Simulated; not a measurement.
# Formation energy and levels of the vacancy V_C (site 1) in SiC (P6_3mc), part 2 of 2

Charge states of V_C (site 1) in SiC (P6_3mc), set against the band edges. Model: a cell of 108 host atoms with 1 C taken out.

Place-levels on r2SCAN runs: charge-transition levels and formation energies with image-charge correction and potential alignment at the atomic sites; PAW set soft_1.

So far: The starting structure; The runs of each charge state; Placing the levels, r2SCAN.

**3. Placing the levels, r2SCAN (continued)**

Levels between the charges placed, in eV above the valence top:

```
        gap (eV)  (+2/+1)  (+1/0)  (0/−1)  (−1/−2)
r2SCAN      2.36     1.32    1.50    2.23     2.32
```

Corrections by state:

```
charge  moment (μB)  image terms and alignment (eV)  band filling (eV)                                  ε used  over the lowest of its charge, as the program ranks them, band filling apart (eV)
    +2          0.0                           0.392                  -  principal values (10.43, 10.43, 10.95)                                                                              0.000
    +1          1.0                           0.062                  -  principal values (10.43, 10.43, 10.95)                                                                              0.000
     0          0.0                           0.000                  -                                       -                                                                              0.000
    −1          1.0                           0.217                  -  principal values (10.43, 10.43, 10.95)                                                                              0.000
    −2          0.0                           0.742                  -  principal values (10.43, 10.43, 10.95)                                                                              0.000
```

The charged structures listed were also run neutral, and place-levels reads from each pair, by the potential or the spins, how wide the charge is by which they differ; that can be the carrier of either run.

```
charge  rms radius (Å)  spread where it is widest against the cell (Å)  wide from (Å)  reading
    +2             3.3                                            1.69           1.43     wide
    +1             2.9                                            1.59           1.43     wide
    −1             2.3                                            1.79           1.43     wide
    −2             2.8                                            1.58           1.43     wide
```

The neutral runs of these pairs need not share the spin of the lowest neutral state, and very wide values only mean spread over the cell.

From the program's caveats on the states, each cut to its opening words:

- charge +2: it parts from the run at its places by a charge that spreads by about 1.7 Å along one vector (1.4 Å or more is wide), by its potential at epsilon [7.09, 7.09, [...]
- charge +1 (1 μB), −2: it parts from the run at its places by a charge that spreads by about 1.6 Å along one vector (1.4 Å or more is wide), by its potential at epsilon [7.09, 7.09, [...]
- charge +1 (1 μB): the host's ions (past the first shell or, of a walk that freed a part, those that it held) aren't shown at rest: they stand up to 0.044 Å off their sites, 0.44 [...]
- charge +1 (1 μB), −1 (1 μB): flagged: stability check not made
- charge −1 (1 μB): it parts from the run at its places by a charge that spreads by about 1.8 Å along one vector (1.4 Å or more is wide), by its potential at epsilon [7.09, 7.09, [...]
- charge −1 (1 μB): its sublattices stand up to 0.0363 Å off the host's, which by the two runs' forces adds about -0.01 eV to its energy against the host's, and moves the band [...]
- charge −2: its sublattices stand up to 0.0374 Å off the host's, which by the two runs' forces adds about +0.01 eV to its energy against the host's, and moves the band [...]

The host's formation energy from the elements is -0.302 eV per atom at this strain; it sets how far the chemical potentials can move.

Limit set by the element alone; other compounds of these elements are not counted. Chemical potentials from the elements' reference states: C 0.00 eV, Si -0.60 eV. Formation energy by charge state (C-rich; gap 2.36 eV):

```
charge  at valence top (eV)  at conduction bottom (eV)  correction included (eV)
    +2                 2.24                       6.96                      0.39
    +1                 3.56                       5.92                      0.06
     0                 5.06                       5.06                      0.00
    −1                 7.30                       4.94                      0.22
    −2                 9.62                       4.90                      0.74
```

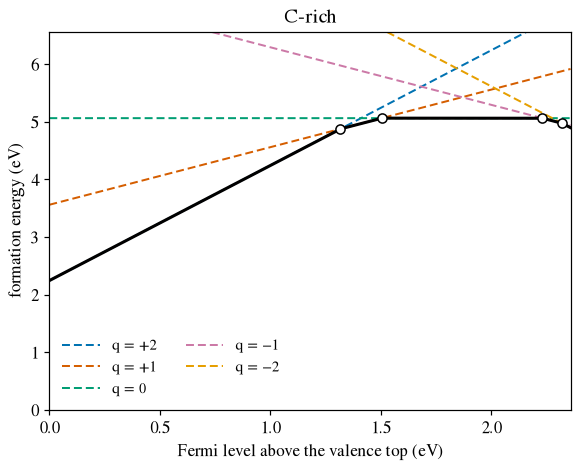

Formation energy against Fermi level; the thick line follows the lowest charge state and circles mark the transition levels.

Limit set by the element alone; other compounds of these elements are not counted. Chemical potentials from the elements' reference states: Si 0.00 eV, C -0.60 eV. Formation energies (Si-rich), with the Fermi level at the valence top and at the conduction bottom (gap 2.36 eV):

```
charge  at valence top (eV)  at conduction bottom (eV)  correction included (eV)
    +2                 1.64                       6.36                      0.39
    +1                 2.96                       5.32                      0.06
     0                 4.46                       4.46                      0.00
    −1                 6.69                       4.33                      0.22
    −2                 9.01                       4.30                      0.74
```

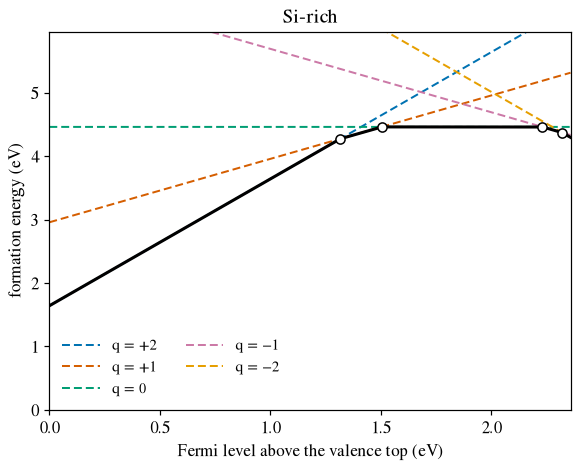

Formation energy against Fermi level; the thick line follows the lowest charge state and circles mark the transition levels.

**4. Effect of the sampling**

The relaxations' own energies give the levels at their sampling, for comparison.

File levels.relax_mesh.yaml:

```yaml
host:
  run: host.relax.run
states: [qm2.relax.run, qm1_M1.relax.run, q0.relax.run, qp1_M1.relax.run, qp2.relax.run]
chemical_potentials:
  C:
    energy: -251.553391
    dataset: "<sha256 of the dataset>"
```

Command:

```sh
dft place-levels levels.relax_mesh.yaml -- --threads 4 --pin off --max-ram 15073MiB
```

The program printed:

```text
(+2/+1) 1.013 eV above the valence edge, 1.355 eV under the conduction edge
(+1/0) 1.460 eV above the valence edge, 0.907 eV under the conduction edge
(0/-1) 2.100 eV above the valence edge, 0.268 eV under the conduction edge
(-1/-2) 2.254 eV above the valence edge, 0.114 eV under the conduction edge
formation energy of charge +2: +2.696 eV with the Fermi level at the valence edge
formation energy of charge +1: +3.709 eV with the Fermi level at the valence edge
formation energy of charge 0: +5.169 eV with the Fermi level at the valence edge
formation energy of charge -1: +7.269 eV with the Fermi level at the valence edge
formation energy of charge -2: +9.523 eV with the Fermi level at the valence edge
  edges by r2scan, gap 2.368 eV; the host is sampled to repeats of 16.48 Å
[... the lines on each state left out ...]
```

It took 0.18 s on 4 threads of Arm Neoverse V2, shared host.

Levels between neighbouring charges, in eV above the valence top:

```
                        gap (eV)  (+2/+1)  (+1/0)  (0/−1)  (−1/−2)
one point at (¼, ¼, ¼)      2.37     1.01    1.46    2.10     2.25
  a 2×2×2 shifted mesh      2.36     1.32    1.50    2.23     2.32
```

Going from one point at (¼, ¼, ¼) to a 2×2×2 shifted mesh moves the levels that carry no band-filling term by up to 0.30 eV and formation energies against the elements by up to 0.45 eV.

**5. Results**

```json
{
 "gap of the host": "2.36 eV (r2SCAN)",
 "level (plus 2/plus 1)": "1.32 eV above the valence top",
 "level (plus 1/0)": "1.50 eV above the valence top",
 "level (0/minus 1)": "2.23 eV above the valence top",
 "level (minus 1/minus 2)": "2.32 eV above the valence top",
 "lowest of the charges placed, just above the valence top (0.02 eV)": "+2",
 "lowest of the charges placed, just below the conduction bottom (0.02 eV)": "−2",
 "lowest formation energy at mid-gap of the charges run, C-rich": "4.60 eV",
 "lowest formation energy at mid-gap of the charges run, Si-rich": "4.00 eV"
}
```

In words: Of the charges placed (−2, −1, 0, +1 and +2), the lowest changes at 1.32 eV (+2/+1), 1.50 eV (+1/0), 2.23 eV (0/−1) and 2.32 eV (−1/−2) above the valence top, in a gap of 2.36 eV. (0/−1) and (−1/−2) lie nearer to a band edge than the share of the finite-size correction in them (0.22 and 0.52 eV), and that correction holds for a localised charge alone. (0/−1) and (−1/−2) lie 0.13 and 0.04 eV from a band edge, less than the doubt on such levels. Charges above +2 and below −2 were not placed, so these runs say nothing of levels that involve them. States placed: +2 at 0 μB; +1 at 1 μB; 0 at 0 μB; −1 at 1 μB; −2 at 0 μB. Other spin states or structures, where not listed, weren't placed. Going from one point at (¼, ¼, ¼) to a 2×2×2 shifted mesh moves the levels that carry no band-filling term by up to 0.30 eV and formation energies against the elements by up to 0.45 eV. What this leaves open: r2SCAN makes the gap too small and tends to spread out bound carriers; force components of up to 0.51 eV/Å remain in a run at the final settings.

[Logs are printed without paths, hosts, clocks, repeated set-up lines and the standing remarks that a program may print on its own settings, such as how far it seeks lower states.]

[Hosts, paths, dates, database ids (printed as entryN), source tags and the programs' standing remarks are cut or masked in the printed files.]

[Where a table of states has a column of steps, it counts the stored structures, which are thinned; the runs took as many ionic steps or more.]

[A defect's name tells the site on which it was built; relaxed atoms can leave that site.]

[For some hosts the program warned that the k-mesh of the response run may be too coarse for force constants and the static dielectric constant; such warnings are not shown here.]
